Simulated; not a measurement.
Consider TaC (Fm-3m), space group Fm-3m.

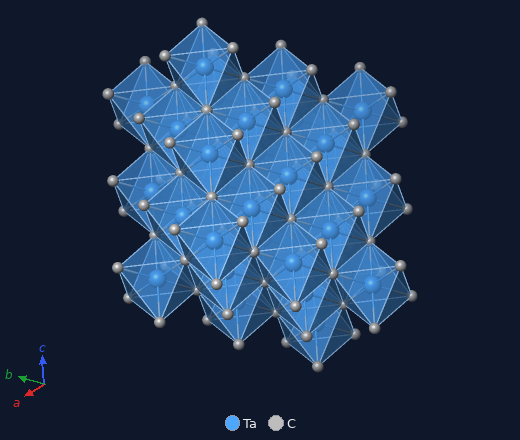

The structure (tantalum blue, carbon light grey). 1×2×2 conventional cells are drawn. Some periodic images of atoms are drawn too.

It takes space group Fm-3m (No. 225, cubic). Conventional cell: a = 4.474 Å, b = 4.474 Å, c = 4.474 Å, α = 90.00°, β = 90.00°, γ = 90.00°. Nearest to Ta lie 6 C at 2.24 Å. Nearest to C lie 6 Ta at 2.24 Å. Farther neighbours are not listed.

```xyz
2
Lattice="0.0000 2.2369 2.2369 2.2369 0.0000 2.2369 2.2369 2.2369 0.0000" Properties=species:S:1:pos:R:3 pbc="T T T"
Ta    0.0000    0.0000    0.0000
C     2.2369    2.2369    2.2369
```

Method: DFT PBE, spin-orbit coupling, plane waves, PAW; PAW set soft_1. Run with cutoff 420 eV, 16×16×16 k-mesh, Methfessel-Paxton occupations, smearing width 0.2 eV, PAW set soft 1. With no gap, or one that is small against the smearing, the frequencies hang on the k mesh and the smearing, most of all near Kohn anomalies.

Patterns of degenerate modes are one choice out of their space.

The database entry behind the starting cell differs from later determinations by our own check (0.1 to 0.3 % short, probably kX units), so it need not match the best structure at ambient conditions.

Question: Predict the vibrational modes at Γ.

2 atoms give 6 modes, of which three are translations at zero and 3 are optical. In the optical mode the centre of mass rests, so C takes the share M(Ta)/(M(C) + M(Ta)) = 94 % of the kinetic energy. The highest mode in this list at Γ lies at 540.5 cm⁻¹.

The modes at Γ (shares of kinetic energy by element, %):

```tsv
mode	frequency (cm⁻¹)	symmetry	Ta %	C %
1	0.0	acoustic	94	6
2	0.0	acoustic	94	6
3	0.0	acoustic	94	6
4	540.5	T1u	6	94
5	540.5	T1u	6	94
6	540.5	T1u	6	94
```

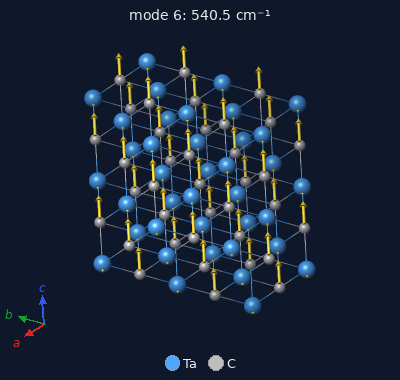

Displacement patterns of mode 6 at Γ; arrows are exaggerated. 1×2×2 conventional cells are drawn.

Run time: 19 s on 8 threads of AMD EPYC 7B13 (Zen 3), shared host (DFPT phonons, PBE, spin-orbit, TaC, 2 atoms, k-mesh 16×16×16, cutoff 420 eV).

[Logs are printed without paths, hosts, clocks, repeated set-up lines and the standing remarks that a program may print on its own settings, such as how far it seeks lower states.]

[Hosts, paths, dates, database ids (printed as entryN), source tags and the programs' standing remarks are cut or masked in the printed files.]
